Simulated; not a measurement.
# WSi$_{6}$: single-point calculation

WSi$_{6}$ (slab, 7 atoms in the cell), computed with DFT, PBE, plane waves, PAW, spin-polarised.

The structure derives from an entry of the Crystallography Open Database.

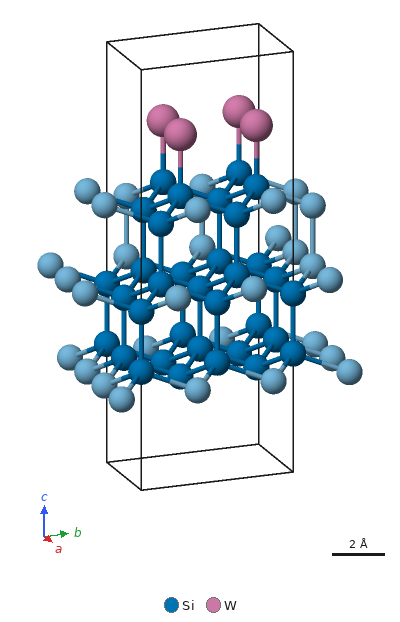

Fig. 1: The input geometry (ball-and-stick view of the 2 × 2 repeat of the cell, with the vacuum cut short, seen slightly off an axis; neighbours outside the cell are drawn fainter). An atom can appear more than once, as a periodic image. Near neighbours in the periodic cell (some may lie outside the picture): Si has 3 Si at 2.35 Å; Si has 4 Si at 2.35 to 2.37 Å; Si has 3 Si at 2.35 Å and 1 W at 2.41 Å; W has 1 Si at 2.41 Å.

### The input
```yaml
crystal:
  lattice:
    - [3.8417168286, 0.0, 0.0]
    - [-1.9208584143, 3.3270243677, 0.0]
    - [0.0, 0.0, 26.0576844747]
  atoms:
    - { symbol: Si, position: [0.3333333333, 0.6666666667, 0.3261993601] }
    - { symbol: Si, position: [0.0, 0.0, 0.3562936366] }
    - { symbol: Si, position: [0.0, 0.0, 0.4465764664] }
    - { symbol: Si, position: [0.6666666667, 0.3333333333, 0.4762311945] }
    - { symbol: Si, position: [0.6666666667, 0.3333333333, 0.5670572183] }
    - { symbol: Si, position: [0.3333333333, 0.6666666667, 0.5972761118] }
    - { symbol: W, position: [0.3333333333, 0.6666666667, 0.6896096296], spin: 4.0 }
kpoints:
  mp_grid: { grid: [9, 9, 1] }
hamiltonian:
  xc: pbe
scf:
  occupations: { method: fermi_dirac, width: 0.3 }
output:
  forces: true
  eigenvalues: true
magnetization:
  spin_polarized: true
efield:
  axis: 3
  dipole_correction: true
  ramp_width: 0.04
```

Run on 2 threads of Intel Xeon @ 2.50GHz (Skylake/Cascade Lake), 189 GiB of memory available, shared host.

Launched with:
```bash
dft run input.yaml --threads 2 --pin off --max-ram 5120MiB --backend cpu --events-out ev --progress --plain --runs-dir out
```

### What the program printed
```
band count auto-derived: 33 (N_el = 38.0; filled up to band 19; 28 by the electrons, moments and atoms)
Engine: dft, x86_64-unknown-linux-gnu
Pseudopotentials: kind: paw
Pseudopotential: Si, paw, valence charge 4, recommended cutoff 420 eV (normal), Si.paw
Pseudopotential: W, paw, valence charge 14, recommended cutoff 420 eV (normal), W.paw
Functional definition: PBE
  parameter kappa = 0.804
  parameter beta = 0.06672455060314922
  exchange = pbe_x(kappa = kappa, mu = beta*pi^2/3)
  correlation = pbe_c(beta = beta)
Crystal: 7 atoms, lattice volume = 333.056 Å³
Basis set: ecut = 420 eV, 6519 PW (Γ), exchange–correlation on 54×54×360 points (8 copies of the dense FFT grid, shifted against one another)
Bands: 33, of which v1, the nominal top of the filled ones, is band 19 counted from 1 (18 counted from 0)
Symmetry: 6 space group operations
k-points: 12 of 81 (time reversal used)
Non-local potential: Si, projectors of the file, l = 0: 2, l = 1: 2, l = 2: 2
Non-local potential: W, projectors of the file, l = 0: 3, l = 1: 2, l = 2: 2, l = 3: 1
PAW form: soft (Blöchl's): semilocal exchange-correlation on the pseudo side does not see the compensation charge
PAW one-centre angular grid: Si, 110 points (default); XC on 64 Gauss nodes
PAW one-centre angular grid: W, 590 points (default); XC on 64 Gauss nodes
Initial density: superposition of atomic densities (neutral atoms: chi_scale 0, normalization atom)
Starting moments: Σ|m| = 4 μB on 1 of 7 sites
Initial wavefunctions: pseudopotential atomic-orbital guess
Functional: x = pbe(κ = 0.804, μ = 0.2195149727645171), c = pbe(β = 0.06672455060314922)
SCF iter   1: F=—  HF=-14194.697539 eV  |F-HF|=—  |Δ(HF+E_count)|=         —  Δρ=2.37e-2 (↑2.37e-2 ↓1.73e-2)  dr2=2.12e1  dr2_m=5.31e-1  M=2.544 μB ∫|m|=2.608 μB  β_m=0.82  ethr=3.10e-3  p=0.000 e·Å  D=1.04e-6 V/Å  ΔV_dip=-0.00 eV  dr2_dipole=8.91e0  V_vac-E_F(+/−)=5.95/5.95 eV  ⟨swp⟩=8.5  Hψ=4828  notcnv=0
Mixer restart at iter 1: flushing history
efield: sawtooth ramp at fractional position 0.9879 (placed from the atoms, in the widest stretch of the axis that holds none; the zero of the levels goes with the place), width 0.0400; the density the first Hamiltonian is built on has a dipole p = 0.000 e·Å; the dipole correction subtracts the counter field D = 1.04e-6 V/Å, which shifts the + side's vacuum level by -0.00 eV against the − side's; the planar-averaged density in the ramp window peaks in size at 1.3e-6 e/Å³
preconditioner: auto → LDOS  [metal: Δε(μ)=0.036 eV  Ē_g=7.703 eV  σ=0.300 eV  W_gap=0.03  n_scr=20 (ndim 8)  ℏωp=11.1 eV  f_vac=0.467  D(μ)=4.44/eV (n_scr^D=12)]
spin=Collinear: LDOS preconditioning applied to the charge; magnetization (m = ρ↑ − ρ↓) channel mixes plain (no charge-response kernel on spin).
SCF iter   2: F=—  HF=-14194.057503 eV  |F-HF|=—  |Δ(HF+E_count)|=   6.40e-1  Δρ=1.61e-2 (↑1.61e-2 ↓1.15e-2)  dr2=8.16e0  dr2_m=2.29e-1  M=1.677 μB ∫|m|=1.740 μB  β_m=0.58  ethr=3.10e-3  p=0.046 e·Å  D=2.49e-2 V/Å  ΔV_dip=-0.65 eV  dr2_dipole=2.76e0  V_vac-E_F(+/−)=5.14/5.79 eV  ⟨swp⟩=2.2  Hψ=1201  notcnv=0
density mixer auto → msr1: a metal under ldos (density of states about μ 1.31 of a free-electron gas's, 20 screened modes)
SCF iter   3: F=—  HF=-14193.237061 eV  |F-HF|=—  |Δ(HF+E_count)|=   8.20e-1  Δρ=6.88e-3 (↑6.69e-3 ↓6.88e-3)  dr2=3.70e-1  dr2_m=1.31e-1  M=-0.345 μB ∫|m|=0.418 μB  β_m=0.79  ethr=3.10e-3  p=0.098 e·Å  D=5.34e-2 V/Å  ΔV_dip=-1.39 eV  dr2_dipole=3.13e-1  V_vac-E_F(+/−)=3.88/5.27 eV  ⟨swp⟩=4.2  Hψ=2142  notcnv=0
SCF iter   4: F=—  HF=-14192.927567 eV  |F-HF|=—  |Δ(HF+E_count)|=   3.09e-1  Δρ=2.02e-3 (↑1.34e-3 ↓2.02e-3)  dr2=9.54e-2  dr2_m=3.46e-3  M=-0.429 μB ∫|m|=0.445 μB  β_m=0.75  ethr=9.74e-4  p=0.052 e·Å  D=2.82e-2 V/Å  ΔV_dip=-0.73 eV  dr2_dipole=2.04e-2  V_vac-E_F(+/−)=4.26/4.99 eV  ⟨swp⟩=2.5  Hψ=1441  notcnv=0
SCF iter   5: F=—  HF=-14192.930076 eV  |F-HF|=—  |Δ(HF+E_count)|=   2.51e-3  Δρ=6.62e-4 (↑6.62e-4 ↓6.20e-4)  dr2=1.09e-2  dr2_m=1.00e-3  M=-0.657 μB ∫|m|=0.677 μB  β_m=0.88  ethr=2.51e-4  p=0.048 e·Å  D=2.61e-2 V/Å  ΔV_dip=-0.68 eV  dr2_dipole=5.66e-3  V_vac-E_F(+/−)=4.21/4.89 eV  ⟨swp⟩=2.4  Hψ=1171  notcnv=0
SCF iter   6: F=—  HF=-14192.935975 eV  |F-HF|=—  |Δ(HF+E_count)|=   5.90e-3  Δρ=1.19e-3 (↑1.13e-3 ↓1.19e-3)  dr2=5.12e-4  dr2_m=4.10e-3  M=-0.882 μB ∫|m|=0.909 μB  β_m=0.94  ethr=2.86e-5  p=0.050 e·Å  D=2.73e-2 V/Å  ΔV_dip=-0.71 eV  dr2_dipole=8.75e-5  V_vac-E_F(+/−)=4.14/4.85 eV  ⟨swp⟩=2.6  Hψ=1303  notcnv=0
SCF iter   7: F=—  HF=-14192.944271 eV  |F-HF|=—  |Δ(HF+E_count)|=   8.30e-3  Δρ=1.67e-3 (↑1.40e-3 ↓1.67e-3)  dr2=1.70e-3  dr2_m=7.07e-3  M=-1.196 μB ∫|m|=1.235 μB  β_m=0.60  ethr=1.35e-6  p=0.050 e·Å  D=2.70e-2 V/Å  ΔV_dip=-0.70 eV  dr2_dipole=2.07e-4  V_vac-E_F(+/−)=4.10/4.81 eV  ⟨swp⟩=3.4  Hψ=1746  notcnv=0
SCF iter   8: F=-14192.951291 eV  HF=-14192.955288 eV  |F-HF|=4.00e-3  |Δ(HF+E_count)|=   1.10e-2  Δρ=6.81e-4 (↑4.66e-4 ↓6.81e-4)  dr2=5.02e-3  dr2_m=7.17e-4  M=-1.819 μB ∫|m|=1.892 μB  β_m=0.74  ethr=1.35e-6  p=0.054 e·Å  D=2.95e-2 V/Å  ΔV_dip=-0.77 eV  dr2_dipole=3.24e-4  V_vac-E_F(+/−)=4.01/4.78 eV  ⟨swp⟩=3.4  Hψ=1971  notcnv=0
SCF iter   9: F=-14192.955187 eV  HF=-14192.955771 eV  |F-HF|=5.84e-4  |Δ(HF+E_count)|=   4.83e-4  Δρ=2.27e-4 (↑2.27e-4 ↓2.03e-4)  dr2=5.95e-4  dr2_m=1.08e-4  M=-1.938 μB ∫|m|=2.018 μB  β_m=0.73  ethr=1.35e-6  p=0.057 e·Å  D=3.10e-2 V/Å  ΔV_dip=-0.81 eV  dr2_dipole=1.86e-4  V_vac-E_F(+/−)=4.01/4.82 eV  ⟨swp⟩=3.2  Hψ=1733  notcnv=0
SCF iter  10: F=-14192.955601 eV  HF=-14192.955833 eV  |F-HF|=2.32e-4  |Δ(HF+E_count)|=   6.21e-5  Δρ=2.39e-4 (↑2.39e-4 ↓2.23e-4)  dr2=1.58e-4  dr2_m=1.61e-4  M=-1.944 μB ∫|m|=2.026 μB  β_m=0.80  ethr=1.35e-6  p=0.058 e·Å  D=3.14e-2 V/Å  ΔV_dip=-0.82 eV  dr2_dipole=1.00e-4  V_vac-E_F(+/−)=4.01/4.82 eV  ⟨swp⟩=2.4  Hψ=1136  notcnv=0
SCF iter  11: F=-14192.955930 eV  HF=-14192.956047 eV  |F-HF|=1.17e-4  |Δ(HF+E_count)|=   2.14e-4  Δρ=1.66e-4 (↑1.66e-4 ↓1.63e-4)  dr2=5.70e-5  dr2_m=8.15e-5  M=-2.058 μB ∫|m|=2.148 μB  β_m=0.75  ethr=4.16e-7  p=0.059 e·Å  D=3.22e-2 V/Å  ΔV_dip=-0.84 eV  dr2_dipole=3.65e-5  V_vac-E_F(+/−)=3.99/4.83 eV  ⟨swp⟩=2.8  Hψ=1526  notcnv=0
SCF iter  12: F=-14192.956029 eV  HF=-14192.956047 eV  |F-HF|=1.82e-5  |Δ(HF+E_count)|=   1.36e-7  Δρ=1.15e-4 (↑1.08e-4 ↓1.15e-4)  dr2=5.08e-6  dr2_m=3.78e-5  M=-1.999 μB ∫|m|=2.086 μB  β_m=0.81  ethr=1.50e-7  p=0.059 e·Å  D=3.21e-2 V/Å  ΔV_dip=-0.84 eV  dr2_dipole=3.40e-6  V_vac-E_F(+/−)=4.00/4.83 eV  ⟨swp⟩=2.5  Hψ=1450  notcnv=0
SCF iter  13: F=-14192.956060 eV  HF=-14192.956060 eV  |F-HF|=1.40e-7  |Δ(HF+E_count)|=   1.33e-5  Δρ=1.66e-5 (↑1.58e-5 ↓1.66e-5)  dr2=8.99e-8  dr2_m=7.89e-7  M=-2.028 μB ∫|m|=2.117 μB  β_m=0.89  ethr=1.34e-8  p=0.059 e·Å  D=3.23e-2 V/Å  ΔV_dip=-0.84 eV  dr2_dipole=3.46e-9  V_vac-E_F(+/−)=3.99/4.83 eV  ⟨swp⟩=3.3  Hψ=1647  notcnv=0
SCF iter  14: F=-14192.956060 eV  HF=-14192.956061 eV  |F-HF|=3.62e-7  |Δ(HF+E_count)|=   2.48e-7  Δρ=8.51e-6 (↑6.62e-6 ↓8.51e-6)  dr2=2.75e-7  dr2_m=1.72e-7  M=-2.023 μB ∫|m|=2.112 μB  β_m=0.94  ethr=2.37e-10  p=0.059 e·Å  D=3.22e-2 V/Å  ΔV_dip=-0.84 eV  dr2_dipole=1.34e-7  V_vac-E_F(+/−)=3.99/4.83 eV  ⟨swp⟩=3.7  Hψ=1926  notcnv=0
SCF iter  15: F=-14192.956061 eV  HF=-14192.956061 eV  |F-HF|=1.65e-7  |Δ(HF+E_count)|=   1.11e-7  Δρ=6.84e-6 (↑6.16e-6 ↓6.84e-6)  dr2=1.29e-7  dr2_m=1.26e-7  M=-2.023 μB ∫|m|=2.113 μB  β_m=0.75  ethr=2.37e-10  p=0.059 e·Å  D=3.22e-2 V/Å  ΔV_dip=-0.84 eV  dr2_dipole=4.31e-8  V_vac-E_F(+/−)=3.99/4.83 eV  ⟨swp⟩=2.9  Hψ=1440  notcnv=0
SCF iter  16: F=-14192.956061 eV  HF=-14192.956061 eV  |F-HF|=1.92e-8  |Δ(HF+E_count)|=   6.18e-8  Δρ=2.85e-6 (↑2.32e-6 ↓2.85e-6)  dr2=1.93e-8  dr2_m=2.01e-8  M=-2.024 μB ∫|m|=2.114 μB  β_m=0.87  ethr=2.37e-10  p=0.059 e·Å  D=3.22e-2 V/Å  ΔV_dip=-0.84 eV  dr2_dipole=5.98e-9  V_vac-E_F(+/−)=3.99/4.83 eV  ⟨swp⟩=2.0  Hψ=1326  notcnv=0
SCF iter  17: F=-14192.956061 eV  HF=-14192.956061 eV  |F-HF|=7.80e-10  |Δ(HF+E_count)|=   2.30e-8  Δρ=6.97e-7 (↑6.24e-7 ↓6.97e-7)  dr2=1.56e-9  dr2_m=1.30e-9  M=-2.024 μB ∫|m|=2.114 μB  β_m=0.94  ethr=5.08e-11  p=0.059 e·Å  D=3.22e-2 V/Å  ΔV_dip=-0.84 eV  dr2_dipole=8.24e-10  V_vac-E_F(+/−)=3.99/4.83 eV  ⟨swp⟩=2.2  Hψ=1384  notcnv=0
SCF iter  18: F=-14192.956061 eV  HF=-14192.956061 eV  |F-HF|=6.24e-10  |Δ(HF+E_count)|=   7.81e-9  Δρ=4.48e-7 (↑4.48e-7 ↓4.05e-7)  dr2=6.30e-10  dr2_m=5.29e-10  M=-2.024 μB ∫|m|=2.115 μB  ethr=4.10e-12  p=0.059 e·Å  D=3.22e-2 V/Å  ΔV_dip=-0.84 eV  dr2_dipole=2.75e-10  V_vac-E_F(+/−)=3.99/4.83 eV  ⟨swp⟩=5.3  Hψ=3938  notcnv=0
SCF 1 converged in 18 iterations: F = -14192.956061 eV  dr2 = 6.30e-10
  greatest PAW one-centre occupation: 1.000 electrons in one spin orbital (limit 2), on the W atom at site 6 (counted from 0), in its partial waves of l = 0
```

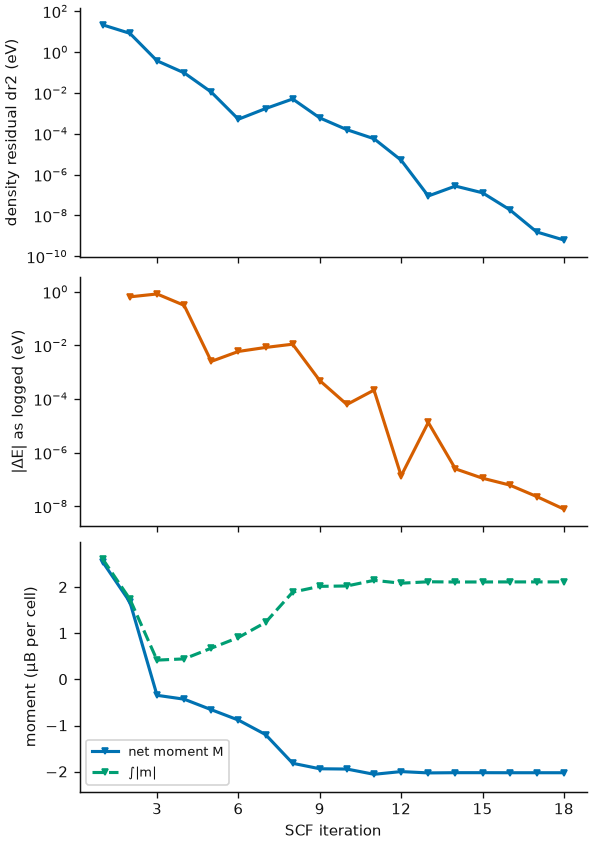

Fig. 2: Convergence of the self-consistent field: density residual dr2, size of the energy change and magnetic moment against the SCF iteration. The residual falls unevenly and jumps up by a factor of two or more 3 times on the way down. The net moment goes from 2.5 to −2.0 μB per cell.

```
at 1 of the mixer's solves, the last at iteration 7, it left a direction of its history that read negative out of its fit and stepped the other way along it
SCF converged after 18 iterations
Magnetization: -2.0239 μB (17.9880 up, 20.0120 down)
Absolute magnetization: 2.1154 μB (∫|ρ↑−ρ↓|, with the PAW one-centre terms)
Spin contamination: 0.1729 ħ² per cell (⟨S²⟩ above its minimum at these occupations)
Per-site moments (μB) at R_I (Å): [(0.002306401375561237, 0.9704316149559891), (-0.0007609916133385208, 0.9704316149559891), (0.000427328176359327, 0.9688669828330042), (-0.006619361429410175, 0.9688669828330042), (-0.02165286660752543, 0.9708789304909976), (0.019116182583591355, 0.9708789304909976), (-1.1214520812946398, 0.9924740402244938)]
Free energy (F): -14192.956061 eV
Harris-Foulkes:  -14192.956061 eV  (|F-HF|=6.24e-10)
Internal energy: -14191.489414 eV  (E = F + TS)
E sigma→0 (E₀):  -14192.222737 eV
Entropy (-TS):   -1.466647 eV (-209.521 meV/atom)
Fermi energy:    0.756101 eV
Dipole field:    D = 0.032257 V/Å  (p = 0.059371 e·Å, saw-weighted, corrected)
Work function:   Φ+ = 3.9930 eV   Φ− = 4.8335 eV
Levels:          The Fermi level and band energies are counted from a zero that moves with the ramp; work functions are not
--- Per-component energies (eV) ---
  E_band       = -475.161602
  E_kinetic    = 679.594676
  E_local      = -14177.427046  (includes V_loc(G=0)·N_el)
  E_nonlocal   = 161.682476
  E_hartree    = 6754.724624
  E_xc         = -589.058397
  E_vxc        = -507.106177  (∫ρ·V_xc dr)
  E_paw        = -11639.445872  (= ΣΔE_a)
  E_vpaw       = -140.153893  (= ΣTr[D̂ρ^β])
  E_aug_tail   = -0.000019  (compensation charges beyond the density's cutoff)
  E_efield     = 0.000958  (sawtooth field / dipole correction)
  E_vefield    = -1.202323  (∫n·V_field dr)
  E_ewald      = 4618.439187
  E_smearing   = -1.466647  (= −TS)
  E_closure    = 0.000000  (closes the sum)
  Σ components = -14192.956061   (vs F -14192.956061, Δ=0.00e0)
--- Forces (eV/Å), atoms counted from 1 ---
  atom   1  Si     0.00000000    -0.00000000     0.29248059
  atom   2  Si     0.00000000     0.00000000    -0.58907785
  atom   3  Si     0.00000000    -0.00000000     0.09855742
  atom   4  Si     0.00000000     0.00000000    -0.01028034
  atom   5  Si     0.00000000    -0.00000000    -0.05767532
  atom   6  Si     0.00000000     0.00000000     0.14910598
  atom   7  W      0.00000000     0.00000000     0.11688312
  max |Σ_I F_I| component: 6.40e-6 eV/Å
--- Band table (eV; the first three rows and the last of 24) ---
  k-point 0 ↑: bands = ["-73.0126", "-37.0889", "-37.0889", "-37.0570", "-10.9744", "-10.1747", "-9.2930", "-5.4223", "-3.5738", "-1.9606", "-0.6322", "-0.3700", "-0.3700", "0.0422", "0.0422", "0.5203", "0.5203", "0.9430", "1.3410", "1.3410", "1.8128", "2.0949", "2.0949", "2.4536", "3.2854", "3.5988", "3.8201", "3.8201", "4.2421", "4.2421", "4.4124", "4.4124", "4.7251"]
  k-point 1 ↑: bands = ["-73.0125", "-37.0922", "-37.0897", "-37.0567", "-10.8315", "-10.0326", "-9.1495", "-5.3525", "-3.5029", "-1.8987", "-1.3509", "-0.9740", "-0.6777", "-0.6653", "-0.2237", "-0.1947", "0.3272", "0.9114", "1.2337", "1.4784", "1.7557", "2.0816", "2.1448", "3.0618", "3.5490", "3.7232", "4.1203", "4.2505", "4.5488", "4.6768", "4.7055", "4.9839", "5.0371"]
  k-point 2 ↑: bands = ["-73.0123", "-37.1007", "-37.0920", "-37.0558", "-10.4096", "-9.6145", "-8.7270", "-5.2781", "-3.6514", "-2.8589", "-2.4435", "-2.0292", "-1.2241", "-1.1626", "-0.6780", "-0.4048", "-0.1075", "0.7547", "1.0081", "1.3637", "1.8384", "2.0183", "2.3440", "2.6916", "3.2847", "3.5200", "4.6712", "4.7859", "5.1060", "5.4854", "5.8625", "5.8707", "6.0571"]
  k-point 11 ↓: bands = ["-73.6968", "-38.0502", "-38.0502", "-37.9552", "-7.9873", "-7.9530", "-6.9425", "-6.5286", "-6.1040", "-5.9792", "-3.5274", "-3.5180", "-3.2385", "-1.9576", "-1.7354", "-1.7353", "-0.0704", "-0.0640", "0.0103", "0.1846", "0.5606", "1.8002", "2.8972", "3.2979", "3.3059", "4.4420", "4.4868", "4.6732", "6.1042", "6.3579", "6.6203", "6.7821", "6.9463"]
```

### Results in brief

```tsv
quantity	value
outcome	converged
electrons treated	38
free energy	−14192.9561 eV
Fermi energy	0.756 eV
gap on the k-point mesh	none (metallic)
net moment of the cell	−2.02 μB
integrated absolute moment	2.12 μB
largest force (length of the vector)	0.589 eV/Å
wall time	51 s (CPU time 96 s)
peak memory	0.67 GiB
```

Settings chosen away from the usual ones: scf.occupations.method set to fermi_dirac (from gaussian); scf.occupations.width set to 0.3 (from 0.05); hamiltonian.xc set to pbe (from pbesol); basis.ecutwfc removed. These settings are looser than, or depart from, a standard set-up, so the numbers are not reference values for this system. Spin–orbit coupling is left out, which matters for W.
